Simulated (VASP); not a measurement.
# The crystal structure of YbAl₃

YbAl₃ in the cubic space group Pm3̄m; a = 4.250 Å. Cell and atoms were relaxed with r²SCAN in VASP.

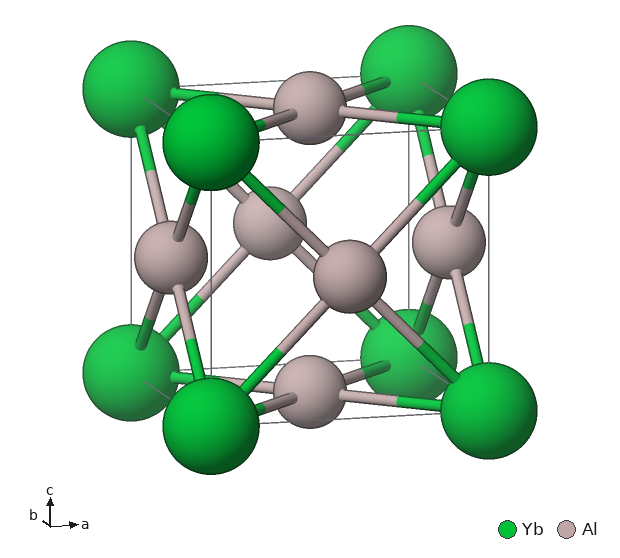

Thin lines mark the conventional cell.

Each Yb has twelve Al neighbours, 3.01 Å away, at the corners of a regular cuboctahedron. Each Al has four Yb neighbours, 3.01 Å away, in a flat square.

The conventional cell holds 1 formula unit in 76.8 Å³, which makes a density of 5.49 g/cm³.

Measured cost: 1.8 min on 8 MPI ranks of Intel Xeon Platinum 8488C (Sapphire Rapids), shared host (VASP, cell relaxation, r2SCAN, spin-polarised, YbAl3, 4 atoms, k-mesh 8×8×8, cutoff 450 eV).
